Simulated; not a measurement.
B2H3Cl: single-point calculation

- system: B2H3Cl
- method: RKS r2SCAN-D4/def2-TZVPP

The geometry comes from this level: PBE0-D4/def2-TZVP.

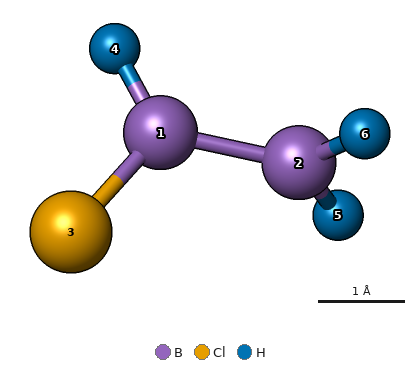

**Figure 1.** The structure (ball-and-stick view, seen at a tilt; atoms are numbered from 1 in the order of the input).

Input:
```yaml
crystal:
  periodic: [false, false, false]
  atoms:
    - {symbol: B, position_ang: [0.047004, 0.675225, 0.045422]}
    - {symbol: B, position_ang: [0.376900, -0.767984, 0.782618]}
    - {symbol: Cl, position_ang: [-0.096449, 2.098664, 1.058340]}
    - {symbol: H, position_ang: [-0.106152, 0.847528, -1.128510]}
    - {symbol: H, position_ang: [-0.497553, -1.488800, 1.172163]}
    - {symbol: H, position_ang: [1.501665, -1.140189, 0.962411]}
basis:
  gaussian: {orbitals: def2-TZVPP}
hamiltonian: {xc: r2scan, dispersion: d4}
```

Run on 2 threads of Intel Xeon, 31 GiB of memory available, shared host.

Run as:
```bash
dft run in.yaml --threads 2 --pin off --events-out ev --progress --plain --max-ram 4352MiB
```

Log:
```
Functional definition: r2SCAN
  name "r2SCAN"
  cite "Furness, Kaplan, Ning, Perdew & Sun, J. Phys. Chem. Lett. 11, 8208 (2020) doi:10.1021/acs.jpclett.0c02405"
  cite "Furness, Kaplan, Ning, Perdew & Sun, J. Phys. Chem. Lett. 11, 9248 (2020) doi:10.1021/acs.jpclett.0c03077"
  parent r2scan
  parameter k0 = 0.174
  parameter k1 = 0.065
  parameter a1 = 4.9479
  exchange = r2scan_x(k0 = k0, k1 = k1, a1 = a1)
  correlation = r2scan_c
809 factors; their error is unknown
mean field evaluation 1: about -13919.3563 eV, gradient 3.1e1 eV
mean field evaluation 2: about -13917.6268 eV, gradient 4.1e1 eV
mean field evaluation 4: about -13922.5862 eV, gradient 1.4e0 eV
mean field evaluation 8: about -13922.5718 eV, gradient 5.4e-2 eV
mean field evaluation 16: about -13922.5718 eV, gradient 1.6e-5 eV
mean field -13922.57178329 eV, -511.6450759776 hartree, gradient 1.6e-5 eV, S^2 0.000000; 0 other end points of the search recorded, 0 dependent functions left out
reference -13922.57179507 eV, -511.6450764106 hartree; 15, 15 occupied and 131, 131 virtual orbitals, 809 factors
Total energy: -13922.59154607 eV, -511.6458022467 hartree
```

Results in brief:

| quantity | value |
| --- | --- |
| outcome | converged |
| total energy | −13922.5915 eV |
| mean-field energy | −13922.5718 eV |
| dispersion energy | −0.0198 eV |
| SCF solution under orbital rotations | stable |
| wall time | 1.2 s (CPU time 2.3 s) |
| peak memory | 0.16 GiB |
